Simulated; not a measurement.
# Ethylene carbonate (C₃H₄O₃): one molecule under many settings, part 2 of 2

Gaussian basis; the settings change from run to run.

### Step 6. BHLYP/6-31G*

Set apart from the defaults: relativity set to none.

in.yaml

```yaml
crystal:
  periodic: [false, false, false]
  atoms:
    - {symbol: O, position_ang: [-1.440825, -0.485608, 2.202699]}
    - {symbol: C, position_ang: [-0.800403, -0.273341, 1.229493]}
    - {symbol: O, position_ang: [-0.833362, -1.021166, 0.106398]}
    - {symbol: C, position_ang: [0.183820, -0.585186, -0.784975]}
    - {symbol: C, position_ang: [0.520942, 0.803103, -0.260255]}
    - {symbol: O, position_ang: [0.066398, 0.751112, 1.085089]}
    - {symbol: H, position_ang: [1.029829, -1.274793, -0.722221]}
    - {symbol: H, position_ang: [-0.210786, -0.584055, -1.800114]}
    - {symbol: H, position_ang: [1.587280, 1.024715, -0.266030]}
    - {symbol: H, position_ang: [-0.019796, 1.593920, -0.786984]}
basis:
  gaussian: {orbitals: "6-31G*"}
hamiltonian: {xc: {name: BHLYP}, pseudopotentials: {relativity: none}}
```

On the command line:

```sh
$ dft run in.yaml --threads 4 --pin off --events-out ev --progress --plain --max-ram 10444MiB
```

Standard output:

```text
Functional definition: BHLYP
  name "BHLYP"
  cite "Becke, J. Chem. Phys. 98, 1372 (1993) doi:10.1063/1.464304"
  cite "Becke, Phys. Rev. A 38, 3098 (1988) doi:10.1103/PhysRevA.38.3098"
  cite "Lee, Yang & Parr, Phys. Rev. B 37, 785 (1988) doi:10.1103/PhysRevB.37.785"
  parameter a = 0.5
  exchange = (1 - a)*b88_x + a*exact_x
  correlation = lyp_c
1149 factors; their error is unknown
mean field evaluation 1: about -9307.7382 eV, gradient 5.1e1 eV
mean field evaluation 2: about -9306.3636 eV, gradient 6.0e1 eV
mean field evaluation 4: about -9312.1847 eV, gradient 3.1e0 eV
mean field evaluation 8: about -9312.2013 eV, gradient 5.2e-2 eV
mean field evaluation 16: about -9312.2201 eV, gradient 6.7e-5 eV
mean field -9312.22005009 eV, -342.2177747912 hartree, gradient 6.7e-5 eV, S^2 0.000000; 0 other end points of the search recorded, 0 dependent functions left out
reference -9312.22015372 eV, -342.2177785996 hartree; 23, 23 occupied and 75, 75 virtual orbitals, 1149 factors
Total energy: -9312.22015372 eV, -342.2177785996 hartree
```

Run time: 0.75 s. Hardware: 4 threads of Arm Neoverse V2, shared host.

### Step 7. wB97X/STO-3G

Set apart from the defaults: multiplicity 3, atoms shaken by 0.08 Å, finite nuclei.

in.yaml

```yaml
crystal:
  periodic: [false, false, false]
  atoms:
    - {symbol: O, position_ang: [-1.480337, -0.523435, 2.266507]}
    - {symbol: C, position_ang: [-0.820429, -0.389554, 1.191845]}
    - {symbol: O, position_ang: [-0.841658, -0.931378, 0.167896]}
    - {symbol: C, position_ang: [0.143379, -0.648644, -0.734040]}
    - {symbol: C, position_ang: [0.438181, 0.869782, -0.164923]}
    - {symbol: O, position_ang: [0.160430, 0.739773, 1.087383]}
    - {symbol: H, position_ang: [1.061568, -1.191917, -0.948477]}
    - {symbol: H, position_ang: [-0.358004, -0.489301, -1.871994]}
    - {symbol: H, position_ang: [1.518252, 1.007919, -0.234286]}
    - {symbol: H, position_ang: [0.148417, 1.513421, -0.819043]}
basis:
  gaussian: {orbitals: STO-3G, nuclear_model: gaussian}
magnetization: {spin_polarized: true, initial_magnetization: 2}
hamiltonian: {xc: {name: wB97X}}
```

Same command.

Standard output (excerpt; [...] marks lines left out):

```text
Functional definition: wB97X
  name "wB97X"
  cite "Chai & Head-Gordon, J. Chem. Phys. 128, 084106 (2008) doi:10.1063/1.2834918"
  cite "Becke, J. Chem. Phys. 107, 8554 (1997) doi:10.1063/1.475007"
[...]
  # The coefficients of nought are those of the uniform gas.
[...]
      + exact_x_lr(omega)
[...]
      + integral(e_c_pw_opposite_spin*poly(b97_u_opposite, 1, cos1, cos2, cos3, cos4))
494 factors; integrals over basis functions are off by at most 3.4e-5 eV
168 factors; integrals over basis functions are off by at most 1.1e-6 eV
[...]
mean field -9182.91868047 eV, -337.4660371014 hartree, gradient 9.5e-6 eV, S^2 2.002336; 2 other end points of the search recorded, 0 dependent functions left out
reference -9182.91866565 eV, -337.4660365569 hartree; 24, 22 occupied and 10, 12 virtual orbitals, 494 factors
Total energy: -9182.91866565 eV, -337.4660365569 hartree
```

Wall time 2.6 s (4 threads of Arm Neoverse V2, shared host).

⟨S²⟩ 2.002.

### Step 8. SVWN5/def2-TZVP

Options: atoms shaken by 0.08 Å, the search for lower states set to full.

in.yaml

```yaml
crystal:
  periodic: [false, false, false]
  atoms:
    - {symbol: O, position_ang: [-1.519854, -0.523470, 2.224903]}
    - {symbol: C, position_ang: [-0.803419, -0.171064, 1.230884]}
    - {symbol: O, position_ang: [-0.948836, -0.989668, 0.277773]}
    - {symbol: C, position_ang: [0.411389, -0.441249, -0.684011]}
    - {symbol: C, position_ang: [0.528871, 0.797907, -0.192059]}
    - {symbol: O, position_ang: [-0.056010, 0.771618, 1.036502]}
    - {symbol: H, position_ang: [1.074580, -1.378588, -0.815336]}
    - {symbol: H, position_ang: [-0.170575, -0.724235, -1.906283]}
    - {symbol: H, position_ang: [1.556232, 0.967346, -0.249757]}
    - {symbol: H, position_ang: [-0.026146, 1.454354, -0.766813]}
basis:
  gaussian: {orbitals: def2-TZVP}
hamiltonian: {xc: {name: SVWN5}}
scf: {lower_state_search: full}
```

Same command.

Standard output:

```text
Functional definition: SVWN5
  name "SVWN5"
  cite "Dirac, Proc. Camb. Phil. Soc. 26, 376 (1930) doi:10.1017/S0305004100016108"
  cite "Slater, Phys. Rev. 81, 385 (1951) doi:10.1103/PhysRev.81.385"
  cite "Vosko, Wilk & Nusair, Can. J. Phys. 58, 1200 (1980) doi:10.1139/p80-159"
  exchange = slater_x
  correlation = vwn5_c
1169 factors; their error is unknown
mean field evaluation 1: about -9233.3092 eV, gradient 7.9e1 eV
mean field evaluation 2: about -9147.8223 eV, gradient 1.7e2 eV
mean field evaluation 4: about -9243.9225 eV, gradient 2.2e1 eV
mean field evaluation 8: about -9245.2693 eV, gradient 1.4e0 eV
mean field evaluation 16: about -9245.2450 eV, gradient 7.5e-3 eV
mean field -9245.24503681 eV, -339.7564884504 hartree, gradient 6.9e-5 eV, S^2 0.000000; 1 other end points of the search recorded, 0 dependent functions left out
reference -9245.24506950 eV, -339.7564896519 hartree; 23, 23 occupied and 187, 187 virtual orbitals, 1169 factors
Total energy: -9245.24506950 eV, -339.7564896519 hartree
```

It took 1.1 s on 4 threads of Arm Neoverse V2, shared host; peak memory 0.28 GiB.

### Step 9. B97M-V/6-31G

This run has charge -1, multiplicity 2, atoms shaken by 0.03 Å.

in.yaml

```yaml
crystal:
  periodic: [false, false, false]
  atoms:
    - {symbol: O, position_ang: [-1.404395, -0.480601, 2.155312]}
    - {symbol: C, position_ang: [-0.791673, -0.239232, 1.299528]}
    - {symbol: O, position_ang: [-0.872402, -1.049529, 0.118787]}
    - {symbol: C, position_ang: [0.223783, -0.545249, -0.811699]}
    - {symbol: C, position_ang: [0.500994, 0.765220, -0.300705]}
    - {symbol: O, position_ang: [0.085825, 0.736982, 1.126687]}
    - {symbol: H, position_ang: [1.033367, -1.293177, -0.713044]}
    - {symbol: H, position_ang: [-0.242972, -0.594863, -1.780309]}
    - {symbol: H, position_ang: [1.614789, 1.031731, -0.227485]}
    - {symbol: H, position_ang: [0.016373, 1.594029, -0.748833]}
basis:
  gaussian: {orbitals: 6-31G}
total_charge: -1
magnetization: {spin_polarized: true, initial_magnetization: 1}
hamiltonian: {xc: {name: B97M-V}}
output: {forces: true}
```

The command is unchanged.

Standard output (excerpt; [...] marks lines left out):

```text
Functional definition: B97M-V
  name "B97M-V"
  cite "Mardirossian & Head-Gordon, J. Chem. Phys. 142, 074111 (2015) doi:10.1063/1.4907719"
  cite "Becke, J. Chem. Phys. 107, 8554 (1997) doi:10.1063/1.475007"
  cite "Vydrov & Van Voorhis, J. Chem. Phys. 133, 244103 (2010) doi:10.1063/1.3521275"
  # Of w^i u^j: cxij and so on, Table III.
[...]
  gx(w, u) = cx00 + cx01*u + cx02*u^2 + (cx10 + cx11*u)*w
  gss(w, u) = css00 + css02*u^2 + css10*w + (css32*w^3 + css42*w^4)*u^2
  gos(w, u) = cos00 + cos01*u + cos03*u^3 + cos10*w + cos32*w^3*u^2
[...]
      + integral(e_c_pw_mod_opposite_spin*gos(b97_w_opposite, b97_u_opposite)) + vv10(b, c)
737 factors; integrals over basis functions are off by at most 1.8e-4 eV
[...]
mean field -9307.58482420 eV, -342.0474333817 hartree, gradient 3.0e-5 eV, S^2 0.751278; 2 other end points of the search recorded, 0 dependent functions left out
[...]
Atom 0 at    -1.404395    -0.480601     2.155312 Å, force   -10.812198    -3.592401    15.919218 eV/Å
Atom 1 at    -0.791673    -0.239232     1.299528 Å, force     8.813485     1.214706   -15.407299 eV/Å
Atom 2 at    -0.872402    -1.049529     0.118787 Å, force    -2.136004    -1.296576     2.287777 eV/Å
Atom 3 at     0.223783    -0.545249    -0.811699 Å, force     2.334813     1.203370    -2.264157 eV/Å
Atom 4 at     0.500994     0.765220    -0.300705 Å, force     3.788689    -0.057236    -4.130640 eV/Å
Atom 5 at     0.085825     0.736982     1.126687 Å, force     0.186159     1.963219     3.931979 eV/Å
Atom 6 at     1.033367    -1.293177    -0.713044 Å, force     0.019776     0.182320     0.203170 eV/Å
Atom 7 at    -0.242972    -0.594863    -1.780309 Å, force    -0.794625    -0.126046    -0.697905 eV/Å
Atom 8 at     1.614789     1.031731    -0.227485 Å, force    -0.433402    -0.187104     0.817103 eV/Å
Atom 9 at     0.016373     1.594029    -0.748833 Å, force    -0.966693     0.695748    -0.659247 eV/Å
Dipole moment:     0.115124     0.152564    -0.219054 e Å
```

Run time: 4.9 s. Hardware: 4 threads of Arm Neoverse V2, shared host; peak memory 0.28 GiB.

Largest force 19.576 eV/Å, ⟨S²⟩ 0.751.

### Step 10. PBE-QIDH/6-31G

This run has a point charge of 0.50 e beside it.

in.yaml

```yaml
crystal:
  periodic: [false, false, false]
  atoms:
    - {symbol: O, position_ang: [-1.440825, -0.485608, 2.202699]}
    - {symbol: C, position_ang: [-0.800403, -0.273341, 1.229493]}
    - {symbol: O, position_ang: [-0.833362, -1.021166, 0.106398]}
    - {symbol: C, position_ang: [0.183820, -0.585186, -0.784975]}
    - {symbol: C, position_ang: [0.520942, 0.803103, -0.260255]}
    - {symbol: O, position_ang: [0.066398, 0.751112, 1.085089]}
    - {symbol: H, position_ang: [1.029829, -1.274793, -0.722221]}
    - {symbol: H, position_ang: [-0.210786, -0.584055, -1.800114]}
    - {symbol: H, position_ang: [1.587280, 1.024715, -0.266030]}
    - {symbol: H, position_ang: [-0.019796, 1.593920, -0.786984]}
basis:
  gaussian: {orbitals: 6-31G, point_charges: [{charge: 0.50, position_ang: [4.640, -0.048, 0.513]}]}
hamiltonian: {xc: {name: PBE-QIDH}}
```

The command is unchanged.

Standard output (excerpt; [...] marks lines left out):

```text
Functional definition: PBE-QIDH
  name "PBE-QIDH"
  cite "Brémond, Sancho-García, Pérez-Jiménez & Adamo, J. Chem. Phys. 141, 031101 (2014) doi:10.1063/1.4890314"
  cite "Perdew, Burke & Ernzerhof, Phys. Rev. Lett. 77, 3865 (1996) doi:10.1103/PhysRevLett.77.3865"
[...]
734 factors; integrals over basis functions are off by at most 1.8e-4 eV
[...]
mean field -9289.06687672 eV, -341.3669113638 hartree, gradient 4.7e-6 eV, S^2 0.000000; 0 other end points of the search recorded, 0 dependent functions left out
6 core orbitals not correlated: weight in the atoms' cores, before any rotation towards them, 1.000 or more for the frozen orbitals, at most 0.000 for the correlated occupied ones
reference -9289.06688211 eV, -341.3669115620 hartree; 17, 17 occupied and 39, 39 virtual orbitals, 734 factors
second order -19.59102012 eV of doubles, -0.00000000 eV of singles
Total energy: -9295.59722215 eV, -341.6068971320 hartree
```

Run time: 0.8 s. Hardware: 4 threads of Arm Neoverse V2, shared host.

### Step 11. The runs in one table

| level | charge | multiplicity | geometry | functions | energy (eV) | time |
| --- | --- | --- | --- | --- | --- | --- |
| PBEsol/pcseg-2 | 0 | 1 | relaxed | 236 | -9277.521 | 3.7 s |
| SVWN5/pcseg-2 | 0 | 1 | shaken | 236 | -9229.118 | 1.8 s |
| B3LYP5/cc-pVDZ | 0 | 3 | shaken | 104 | -9304.959 | 6 s |
| B3LYP5/cc-pVTZ-DK | 0 | 3 | relaxed, point charge | 236 | -9315.511 | 10 s |
| BHLYP/6-31G* | 0 | 1 | relaxed | 98 | -9312.220 | 0.75 s |
| wB97X/STO-3G | 0 | 3 | shaken | 34 | -9182.919 | 2.6 s |
| SVWN5/def2-TZVP | 0 | 1 | shaken | 210 | -9245.245 | 1.1 s |
| B97M-V/6-31G | -1 | 2 | shaken | 62 | -9307.585 | 4.9 s |
| PBE-QIDH/6-31G | 0 | 1 | relaxed, point charge | 62 | -9295.597 | 0.8 s |

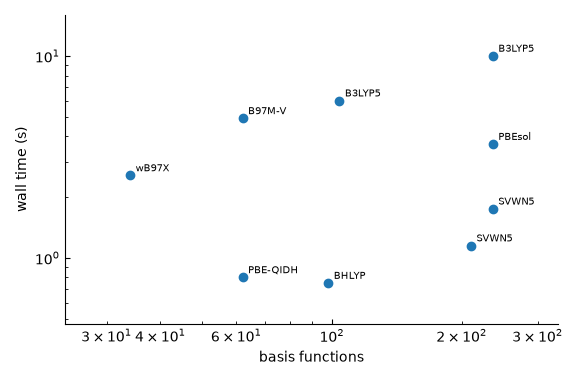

Wall time against the number of basis functions (shared host).

### Step 12. What came out

This closing draws on all 2 parts.

| quantity | value |
| --- | --- |
| runs | 9 |
| quickest | BHLYP/6-31G*, 0.75 s |
| slowest | B3LYP5/cc-pVTZ-DK, 10 s |
| spread of total energies, same state and geometry | 34.7 eV |

What this shows: Run time spans a factor of 13, from BHLYP/6-31G* to B3LYP5/cc-pVTZ-DK. The jobs differ in tasks and options as well as level. The totals spread over 35 eV; they can't be compared across methods or bases. At the PBE0-D4/def2-TZVP geometry and in the same state, the sound runs without point charges leave forces up to 1.08 eV/Å (PBEsol/pcseg-2), against 82.6 eV/Å where the atoms were moved.
